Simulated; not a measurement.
# Pt$_{16}$NO$_{2}$: geometry relaxation (part 1 of 3)

- system: Pt$_{16}$NO$_{2}$ (slab, 19 atoms in the cell)
- method: DFT PBE+D3(BJ), scalar-relativistic, plane waves, PAW, no spin polarisation

The structure derives from an entry of the Crystallography Open Database. The input holds or restrains some coordinates. Forces given for the steps count only the free coordinates.

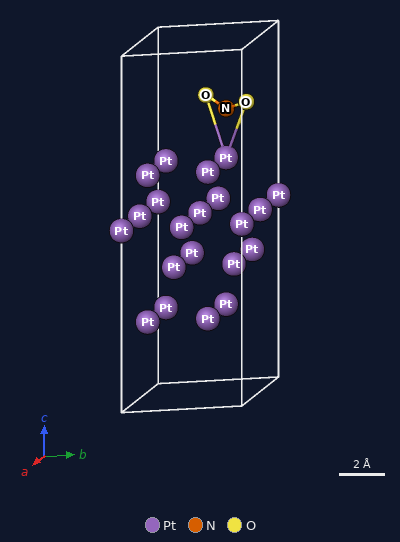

The starting structure (ball-and-stick view of the cell of the calculation, with the vacuum cut short, seen slightly off an axis). An atom can appear more than once, as a periodic image.

The input
```yaml
crystal:
  lattice:
    - [5.5558884585, 0.0, 0.0]
    - [-2.7779442292, 4.8115405456, 0.0]
    - [0.0, 0.0, 26.2745458955]
  atoms:
    - { symbol: Pt, position: [0.3333333333, 0.1666666667, 0.3235070184] }
    - { symbol: Pt, position: [0.3333333333, 0.6666666667, 0.3235070184] }
    - { symbol: Pt, position: [0.8333333333, 0.1666666667, 0.3235070184] }
    - { symbol: Pt, position: [0.8333333333, 0.6666666667, 0.3235070184] }
    - { symbol: Pt, position: [0.6666666667, 0.3333333333, 0.4098332283] }
    - { symbol: Pt, position: [0.6666666667, 0.8333333333, 0.4098332283] }
    - { symbol: Pt, position: [0.1666666667, 0.3333333333, 0.4098332283] }
    - { symbol: Pt, position: [0.1666666667, 0.8333333333, 0.4098332283] }
    - { symbol: Pt, position: [0.0, 0.5, 0.4955765409] }
    - { symbol: Pt, position: [0.0, 0.0, 0.4955765409] }
    - { symbol: Pt, position: [0.5, 0.5, 0.4955765409] }
    - { symbol: Pt, position: [0.5, 0.0, 0.4955765409] }
    - { symbol: Pt, position: [0.3333333333, 0.6666666667, 0.5828870138] }
    - { symbol: Pt, position: [0.3333333333, 0.1666666667, 0.5828870138] }
    - { symbol: Pt, position: [0.8333333333, 0.6666666667, 0.5828870138] }
    - { symbol: Pt, position: [0.8333333333, 0.1666666667, 0.5828870138] }
    - { symbol: "N", position: [0.3333333333, 0.6666666667, 0.669663014] }
    - { symbol: O, position: [0.1673425881, 0.4475294328, 0.6875510491] }
    - { symbol: O, position: [0.4993240786, 0.8858039005, 0.6875510491] }
basis:
  ecutwfc: 420
kpoints:
  mp_grid: { grid: [6, 6, 1] }
hamiltonian:
  xc: pbe
  dispersion: d3bj
scf:
  occupations: { method: gaussian, width: 0.1 }
output:
  forces: true
  eigenvalues: true
relax:
  adjacent_minimum: "off"
  f_tol: 0.03
  max_steps: 70
  constraints: [{ sites: [0, 1, 2, 3, 4, 5, 6, 7] }]
efield:
  axis: 3
  dipole_correction: true
```

Launch command:
```bash
dft run input.yaml --threads 8 --pin off --max-ram 22528MiB --backend cpu --events-out ev --progress --plain --runs-dir out
```

The program's output
```
Engine: dft, aarch64-unknown-linux-gnu
Pseudopotentials: kind: paw
Pseudopotential: Pt, paw, valence charge 18, recommended cutoff 420 eV (normal), Pt.paw
Pseudopotential: N, paw, valence charge 5, recommended cutoff 420 eV (normal), N.paw
Pseudopotential: O, paw, valence charge 6, recommended cutoff 420 eV (normal), O.paw
Functional definition: PBE
  parameter kappa = 0.804
  parameter beta = 0.06672455060314922
  exchange = pbe_x(kappa = kappa, mu = beta*pi^2/3)
  correlation = pbe_c(beta = beta)
Crystal: 19 atoms, lattice volume = 702.381 Å³
Basis set: ecut = 420 eV, 13803 PW (Γ), exchange–correlation on 80×80×360 points (8 copies of the dense FFT grid, shifted against one another)
Bands: 183, of which v1, the nominal top of the filled ones, is band 153 counted from 1 (152 counted from 0)
Symmetry: 1 space group operations
Space group: P1 (ITA 1), of the structure as read, at distance tolerance 8.9e-5 Å
k-points: 20 of 36 (time reversal used)
Non-local potential: Pt, projectors of the file, l = 0: 3, l = 1: 2, l = 2: 2, l = 3: 1
Non-local potential: N, projectors of the file, l = 0: 2, l = 1: 2, l = 2: 1
Non-local potential: O, projectors of the file, l = 0: 2, l = 1: 2, l = 2: 1
PAW form: soft (Blöchl's): semilocal exchange-correlation on the pseudo side does not see the compensation charge
PAW one-centre angular grid: Pt, 590 points (default); XC on 64 Gauss nodes
PAW one-centre angular grid: N, 110 points (default); XC on 64 Gauss nodes
PAW one-centre angular grid: O, 110 points (default); XC on 64 Gauss nodes
Initial density: superposition of atomic densities (neutral atoms: chi_scale 0, normalization atom), corrected by the library's trained network
Initial wavefunctions: pseudopotential atomic-orbital guess
Functional: x = pbe(κ = 0.804, μ = 0.2195149727645171), c = pbe(β = 0.06672455060314922)
SCF iter   1: F=—  HF=-201888.164824 eV  |F-HF|=—  |Δ(HF+E_count)|=         —  Δρ=7.21e-3  dr2=1.41e0  ethr=1.77e-3  p=-0.077 e·Å  D=-1.98e-2 V/Å  ΔV_dip=0.52 eV  dr2_dipole=1.58e-3  V_vac-E_F(+/−)=5.76/5.23 eV  ⟨swp⟩=7.0  Hψ=15701  notcnv=0  defer=154
efield: sawtooth ramp at fractional position 0.9555 (placed from the atoms, in the widest stretch of the axis that holds none; the zero of the levels goes with the place), width 0.1000; the density the first Hamiltonian is built on has a dipole p = -0.077 e·Å; the dipole correction subtracts the counter field D = -1.98e-2 V/Å, which shifts the + side's vacuum level by +0.52 eV against the − side's; the planar-averaged density in the ramp window peaks in size at 1.4e-5 e/Å³
preconditioner: auto → LDOS  [metal: Δε(μ)=0.011 eV  Ē_g=7.983 eV  σ=0.100 eV  W_gap=0.06  n_scr=162 (ndim 8)  ℏωp=18.6 eV  f_vac=0.567  D(μ)=24.13/eV (n_scr^D=176)  β→1.0]
SCF iter   2: F=—  HF=-201888.150141 eV  |F-HF|=—  |Δ(HF+E_count)|=   1.47e-2  Δρ=4.98e-3  dr2=2.98e-1  ethr=4.62e-4  p=-0.069 e·Å  D=-1.79e-2 V/Å  ΔV_dip=0.47 eV  dr2_dipole=2.02e-2  V_vac-E_F(+/−)=6.24/5.77 eV  ⟨swp⟩=2.0  Hψ=6208  notcnv=0  defer=364
SCF iter   3: F=—  HF=-201888.109300 eV  |F-HF|=—  |Δ(HF+E_count)|=   4.08e-2  Δρ=1.77e-3  dr2=1.58e-1  ethr=9.77e-5  p=-0.066 e·Å  D=-1.69e-2 V/Å  ΔV_dip=0.45 eV  dr2_dipole=4.57e-4  V_vac-E_F(+/−)=6.06/5.62 eV  ⟨swp⟩=2.0  Hψ=5296  notcnv=0  defer=364
SCF iter   4: F=—  HF=-201888.103244 eV  |F-HF|=—  |Δ(HF+E_count)|=   6.06e-3  Δρ=1.08e-3  dr2=4.86e-2  ethr=5.17e-5  p=-0.061 e·Å  D=-1.57e-2 V/Å  ΔV_dip=0.41 eV  dr2_dipole=7.87e-5  V_vac-E_F(+/−)=6.07/5.66 eV  ⟨swp⟩=2.0  Hψ=4643  notcnv=0  defer=293
SCF iter   5: F=—  HF=-201888.100329 eV  |F-HF|=—  |Δ(HF+E_count)|=   2.92e-3  Δρ=4.44e-4  dr2=4.79e-3  ethr=1.60e-5  p=-0.061 e·Å  D=-1.57e-2 V/Å  ΔV_dip=0.41 eV  dr2_dipole=1.35e-4  V_vac-E_F(+/−)=6.10/5.69 eV  ⟨swp⟩=2.0  Hψ=5000  notcnv=0  defer=293
SCF iter   6: F=—  HF=-201888.100501 eV  |F-HF|=—  |Δ(HF+E_count)|=   1.72e-4  Δρ=1.79e-4  dr2=5.38e-4  ethr=1.57e-6  p=-0.061 e·Å  D=-1.57e-2 V/Å  ΔV_dip=0.41 eV  dr2_dipole=1.92e-5  V_vac-E_F(+/−)=6.10/5.69 eV  ⟨swp⟩=1.9  Hψ=4223  notcnv=0  defer=287
SCF iter   7: F=—  HF=-201888.100558 eV  |F-HF|=—  |Δ(HF+E_count)|=   5.69e-5  Δρ=6.35e-5  dr2=6.42e-5  ethr=1.76e-7  p=-0.061 e·Å  D=-1.58e-2 V/Å  ΔV_dip=0.42 eV  dr2_dipole=3.73e-7  V_vac-E_F(+/−)=6.10/5.69 eV  ⟨swp⟩=1.9  Hψ=4277  notcnv=0  defer=275
SCF iter   8: F=-201888.100562 eV  HF=-201888.100571 eV  |F-HF|=9.18e-6  |Δ(HF+E_count)|=   1.27e-5  Δρ=3.15e-5  dr2=1.45e-5  ethr=7.38e-9  p=-0.062 e·Å  D=-1.59e-2 V/Å  ΔV_dip=0.42 eV  dr2_dipole=1.32e-7  V_vac-E_F(+/−)=6.10/5.68 eV  ⟨swp⟩=15.6  Hψ=17983  notcnv=0
SCF 1 converged in 8 iterations: F = -201888.100562 eV  dr2 = 1.45e-5
  greatest PAW one-centre occupation: 1.000 electrons in one spin orbital (limit 2), on the Pt atom at site 12 (counted from 0), in its partial waves of l = 0
relax step   1: F+E_penalty+E_count = -201888.10056175 eV  Δ(F+E_penalty+E_count) = +0.000e0 eV  max|allowed force component| = 2.708e0 eV/Å  Δτ_max = 0.0000 Å  (8 SCF iters, dr2 threshold 2.25e-5 eV, accepted)
Initial density: handed on by an earlier stage of this run
Initial wavefunctions: those handed on with the density
iter 1 solved again at ethr=1.79e-4 eV; its pass at ethr=3.10e-3 eV (dr2=5.46e-1 eV) is discarded
SCF iter   1: F=—  HF=-201888.293207 eV  |F-HF|=—  |Δ(HF+E_count)|=         —  Δρ=1.17e-2  dr2=4.84e-1  ethr=1.79e-4  p=-0.062 e·Å  D=-1.59e-2 V/Å  ΔV_dip=0.42 eV  dr2_dipole=2.04e-2  V_vac-E_F(+/−)=6.10/5.68 eV  ⟨swp⟩=1.4  Hψ=13294  notcnv=0  defer=370
efield: sawtooth ramp at fractional position 0.9555 (handed on by an earlier solve), width 0.1000; the density the first Hamiltonian is built on has a dipole p = -0.062 e·Å; the dipole correction subtracts the counter field D = -1.59e-2 V/Å, which shifts the + side's vacuum level by +0.42 eV against the − side's; the planar-averaged density in the ramp window peaks in size at 1.7e-6 e/Å³
preconditioner: auto → LDOS  [metal: Δε(μ)=0.041 eV  Ē_g=8.022 eV  σ=0.100 eV  W_gap=0.23  n_scr=162 (ndim 8)  ℏωp=18.6 eV  f_vac=0.566  D(μ)=23.88/eV (n_scr^D=176)  β→1.0]
SCF iter   2: F=—  HF=-201888.285546 eV  |F-HF|=—  |Δ(HF+E_count)|=   7.66e-3  Δρ=3.33e-3  dr2=1.60e-1  ethr=1.59e-4  p=-0.133 e·Å  D=-3.42e-2 V/Å  ΔV_dip=0.90 eV  dr2_dipole=3.64e-2  V_vac-E_F(+/−)=6.57/5.67 eV  ⟨swp⟩=2.0  Hψ=6182  notcnv=0  defer=370
SCF iter   3: F=—  HF=-201888.267379 eV  |F-HF|=—  |Δ(HF+E_count)|=   1.82e-2  Δρ=1.84e-3  dr2=4.40e-2  ethr=5.25e-5  p=-0.082 e·Å  D=-2.12e-2 V/Å  ΔV_dip=0.56 eV  dr2_dipole=6.09e-3  V_vac-E_F(+/−)=6.24/5.68 eV  ⟨swp⟩=2.0  Hψ=5806  notcnv=0  defer=372
SCF iter   4: F=—  HF=-201888.262766 eV  |F-HF|=—  |Δ(HF+E_count)|=   4.61e-3  Δρ=5.08e-4  dr2=2.72e-3  ethr=1.44e-5  p=-0.092 e·Å  D=-2.37e-2 V/Å  ΔV_dip=0.62 eV  dr2_dipole=9.91e-5  V_vac-E_F(+/−)=6.30/5.68 eV  ⟨swp⟩=2.0  Hψ=5287  notcnv=0  defer=372
SCF iter   5: F=—  HF=-201888.262223 eV  |F-HF|=—  |Δ(HF+E_count)|=   5.43e-4  Δρ=1.95e-4  dr2=6.74e-4  ethr=8.93e-7  p=-0.095 e·Å  D=-2.44e-2 V/Å  ΔV_dip=0.64 eV  dr2_dipole=7.46e-6  V_vac-E_F(+/−)=6.32/5.68 eV  ⟨swp⟩=2.7  Hψ=5968  notcnv=0  defer=372
SCF iter   6: F=—  HF=-201888.262209 eV  |F-HF|=—  |Δ(HF+E_count)|=   1.41e-5  Δρ=1.14e-4  dr2=2.28e-4  ethr=2.21e-7  p=-0.095 e·Å  D=-2.46e-2 V/Å  ΔV_dip=0.65 eV  dr2_dipole=1.28e-5  V_vac-E_F(+/−)=6.32/5.68 eV  ⟨swp⟩=2.0  Hψ=4921  notcnv=0  defer=372
SCF iter   7: F=-201888.262155 eV  HF=-201888.262203 eV  |F-HF|=4.80e-5  |Δ(HF+E_count)|=   6.55e-6  Δρ=5.32e-5  dr2=5.80e-5  ethr=3.28e-8  p=-0.096 e·Å  D=-2.47e-2 V/Å  ΔV_dip=0.65 eV  dr2_dipole=1.52e-6  V_vac-E_F(+/−)=6.32/5.68 eV  ⟨swp⟩=13.2  Hψ=18029  notcnv=0
SCF 2 converged in 7 iterations: F = -201888.262155 eV  dr2 = 5.80e-5
  greatest PAW one-centre occupation: 1.000 electrons in one spin orbital (limit 2), on the Pt atom at site 9 (counted from 0), in its partial waves of l = 0
relax step   2: F+E_penalty+E_count = -201888.26215456 eV  Δ(F+E_penalty+E_count) = -1.616e-1 eV  max|allowed force component| = 1.969e0 eV/Å  Δτ_max = 0.1993 Å  (7 SCF iters, dr2 threshold 1.00e-4 eV, accepted)
[... from here on the SCF iterations and repeated set-up lines of each step are left out, up to the last step ...]
SCF 3 converged in 7 iterations: F = -201888.270064 eV  dr2 = 1.90e-5
relax step   3: F+E_penalty+E_count = -201888.27006389 eV  Δ(F+E_penalty+E_count) = -7.909e-3 eV  max|allowed force component| = 1.389e0 eV/Å  Δτ_max = 0.1935 Å  (7 SCF iters, dr2 threshold 1.00e-4 eV, accepted)
SCF 4 converged in 6 iterations: F = -201888.239802 eV  dr2 = 4.80e-5
relax step   4: F+E_penalty+E_count = -201888.23980207 eV  Δ(F+E_penalty+E_count) = +3.026e-2 eV  max|allowed force component| = 1.609e0 eV/Å  Δτ_max = 0.1325 Å  (6 SCF iters, dr2 threshold 1.00e-4 eV, rejected (line search))
SCF 5 converged in 11 iterations: F = -201888.344681 eV  dr2 = 1.91e-9
relax step   5: F+E_penalty+E_count = -201888.34468053 eV  Δ(F+E_penalty+E_count) = -7.462e-2 eV  max|allowed force component| = 3.095e-1 eV/Å  Δτ_max = 0.0644 Å  (11 SCF iters, accepted)
SCF 6 converged in 6 iterations: F = -201888.350469 eV  dr2 = 3.51e-6
relax step   6: F+E_penalty+E_count = -201888.35046880 eV  Δ(F+E_penalty+E_count) = -5.788e-3 eV  max|allowed force component| = 3.682e-2 eV/Å  Δτ_max = 0.1000 Å  (6 SCF iters, dr2 threshold 5.99e-6 eV, accepted)
SCF 7 converged in 7 iterations: F = -201888.351006 eV  dr2 = 4.70e-8
relax step   7: F+E_penalty+E_count = -201888.35100649 eV  Δ(F+E_penalty+E_count) = -5.377e-4 eV  max|allowed force component| = 1.310e-2 eV/Å  Δτ_max = 0.0524 Å  (7 SCF iters, accepted)
SCF 8 converged in 11 iterations: F = -201888.333928 eV  dr2 = 2.07e-9
relax step   8: F+E_penalty+E_count = -201888.33392797 eV  Δ(F+E_penalty+E_count) = +1.708e-2 eV  max|allowed force component| = 8.463e-1 eV/Å  Δτ_max = 0.1985 Å  (11 SCF iters, rejected (line search))
SCF 9 converged in 11 iterations: F = -201888.350054 eV  dr2 = 1.32e-9
relax step   9: F+E_penalty+E_count = -201888.35005419 eV  Δ(F+E_penalty+E_count) = +9.523e-4 eV  max|allowed force component| = 2.556e-1 eV/Å  Δτ_max = 0.0969 Å  (11 SCF iters, rejected (line search))
SCF 10 converged in 8 iterations: F = -201888.350732 eV  dr2 = 3.12e-8
relax step  10: F+E_penalty+E_count = -201888.35073230 eV  Δ(F+E_penalty+E_count) = +2.742e-4 eV  max|allowed force component| = 1.126e-1 eV/Å  Δτ_max = 0.0472 Å  (8 SCF iters, rejected (line search))
SCF 11 converged in 7 iterations: F = -201888.351137 eV  dr2 = 1.93e-8
relax step  11: F+E_penalty+E_count = -201888.35113677 eV  Δ(F+E_penalty+E_count) = -1.303e-4 eV  max|allowed force component| = 2.673e-2 eV/Å  Δτ_max = 0.0231 Å  (7 SCF iters, accepted)
SCF 12 converged in 7 iterations: F = -201888.351194 eV  dr2 = 2.73e-8
relax step  12: F+E_penalty+E_count = -201888.35119388 eV  Δ(F+E_penalty+E_count) = -5.711e-5 eV  max|allowed force component| = 1.085e-1 eV/Å  Δτ_max = 0.0531 Å  (7 SCF iters, accepted)
SCF 13 converged in 4 iterations: F = -201888.351327 eV  dr2 = 7.68e-6
relax step  13: F+E_penalty+E_count = -201888.35132658 eV  Δ(F+E_penalty+E_count) = -1.327e-4 eV  max|allowed force component| = 3.777e-2 eV/Å  Δτ_max = 0.0149 Å  (4 SCF iters, dr2 threshold 1.18e-5 eV, accepted)
SCF iter   1: F=—  HF=-201888.351350 eV  |F-HF|=—  |Δ(HF+E_count)|=         —  Δρ=6.97e-4  dr2=1.20e-3  ethr=3.96e-6  p=-0.143 e·Å  D=-3.68e-2 V/Å  ΔV_dip=0.97 eV  dr2_dipole=1.57e-6  V_vac-E_F(+/−)=6.65/5.69 eV  ⟨swp⟩=4.0  Hψ=7408  notcnv=0  defer=170
efield: sawtooth ramp at fractional position 0.9555 (handed on by an earlier solve), width 0.1000; the density the first Hamiltonian is built on has a dipole p = -0.143 e·Å; the dipole correction subtracts the counter field D = -3.68e-2 V/Å, which shifts the + side's vacuum level by +0.97 eV against the − side's; the planar-averaged density in the ramp window peaks in size at 1.8e-6 e/Å³
SCF iter   2: F=—  HF=-201888.351202 eV  |F-HF|=—  |Δ(HF+E_count)|=   1.48e-4  Δρ=3.39e-4  dr2=5.92e-4  ethr=3.92e-7  p=-0.143 e·Å  D=-3.68e-2 V/Å  ΔV_dip=0.97 eV  dr2_dipole=3.19e-6  V_vac-E_F(+/−)=6.65/5.69 eV  ⟨swp⟩=3.0  Hψ=7044  notcnv=0  defer=180
SCF iter   3: F=—  HF=-201888.351054 eV  |F-HF|=—  |Δ(HF+E_count)|=   1.48e-4  Δρ=1.61e-4  dr2=1.80e-4  ethr=1.94e-7  p=-0.143 e·Å  D=-3.68e-2 V/Å  ΔV_dip=0.97 eV  dr2_dipole=5.61e-7  V_vac-E_F(+/−)=6.65/5.69 eV  ⟨swp⟩=3.0  Hψ=6000  notcnv=0  defer=180
SCF iter   4: F=—  HF=-201888.351042 eV  |F-HF|=—  |Δ(HF+E_count)|=   1.13e-5  Δρ=2.54e-5  dr2=1.68e-6  ethr=5.91e-8  p=-0.143 e·Å  D=-3.68e-2 V/Å  ΔV_dip=0.97 eV  dr2_dipole=4.72e-8  V_vac-E_F(+/−)=6.65/5.69 eV  ⟨swp⟩=2.3  Hψ=4854  notcnv=0  defer=180
SCF iter   5: F=—  HF=-201888.351406 eV  |F-HF|=—  |Δ(HF+E_count)|=   3.63e-4  Δρ=6.31e-6  dr2=2.57e-7  ethr=5.50e-10  p=-0.143 e·Å  D=-3.68e-2 V/Å  ΔV_dip=0.97 eV  dr2_dipole=2.78e-8  V_vac-E_F(+/−)=6.65/5.69 eV  ⟨swp⟩=3.0  Hψ=6335  notcnv=0  defer=180
SCF iter   6: F=-201888.351406 eV  HF=-201888.351406 eV  |F-HF|=4.65e-8  |Δ(HF+E_count)|=   1.67e-7  Δρ=1.56e-6  dr2=2.11e-8  ethr=3.28e-11  p=-0.143 e·Å  D=-3.68e-2 V/Å  ΔV_dip=0.97 eV  dr2_dipole=3.82e-10  V_vac-E_F(+/−)=6.65/5.69 eV  ⟨swp⟩=12.1  Hψ=15027  notcnv=0
SCF 14 converged in 6 iterations: F = -201888.351406 eV  dr2 = 2.11e-8
relax step  14: F+E_penalty+E_count = -201888.35140577 eV  Δ(F+E_penalty+E_count) = -7.919e-5 eV  max|allowed force component| = 2.687e-3 eV/Å  Δτ_max = 0.0129 Å  (6 SCF iters, accepted)
```

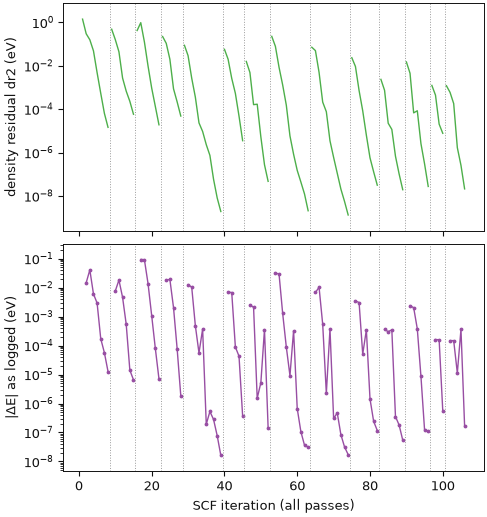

Convergence of the self-consistent field: density residual dr2 and size of the energy change against the SCF iteration. The dotted lines part the SCF passes of the relaxation: geometry steps, rejected trials and re-solves on a re-selected basis. The 14 passes take 4 to 11 iterations each, 106 in all.

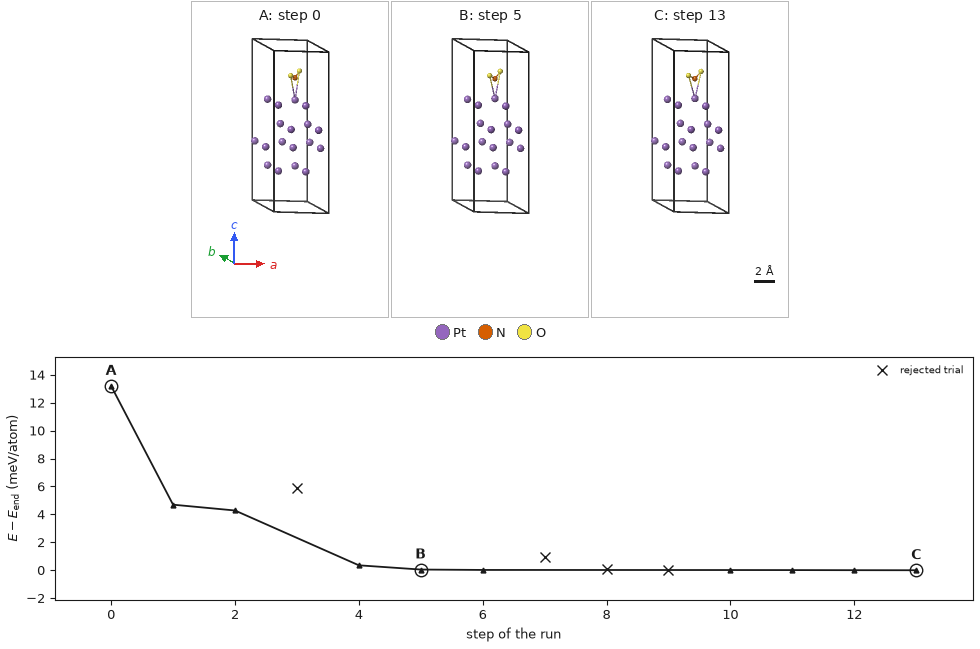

Frames of the restrained relaxation (ball-and-stick view of the cell of the calculation, with the vacuum cut short (origin shifted), seen slightly off an axis) above the curves, on which the letters mark them (the first geometry is step 0 here and step 1 in the log).

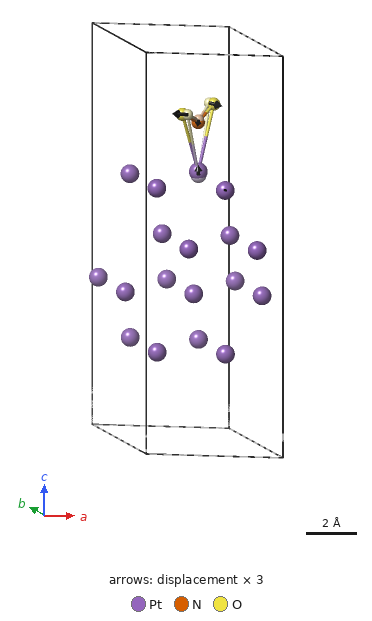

Start (faint) and end (solid) with the displacements as black arrows, magnified 3 times (ball-and-stick view of the cell of the calculation, with the vacuum cut short (origin shifted), seen slightly off an axis). The largest move is that of O18, 0.25 Å. By element the largest moves are O 0.25 Å, Pt 0.14 Å, N 0.09 Å. The lattice vectors keep their values. Among the contacts that change: Pt13–O18 2.962 → 2.809 Å, N17–O18 1.196 → 1.220 Å. Among the angles that change: O18–N17–O19 133.7° → 127.1°, Pt13–O19–N17 45.1° → 40.7°, O18–Pt13–O19 43.6° → 45.8°. Over 13 geometry steps the energy falls by 13.2 meV per atom. Largest force component: 2.7 eV/Å at the start, 0.0027 eV/Å at the end. The line search rejected the trial steps at points 3, 7, 8, 9 (counted from 0) and went back. (Atoms are counted from 1 in the order of the input.)

Time and hardware: a run of the PBE+D3(BJ) relaxation behind this (19 atoms in its input) needed 12 min on 8 threads of Arm Neoverse V1, with a peak memory of 5.4 GiB. The host was shared with other jobs. The program was a development build.
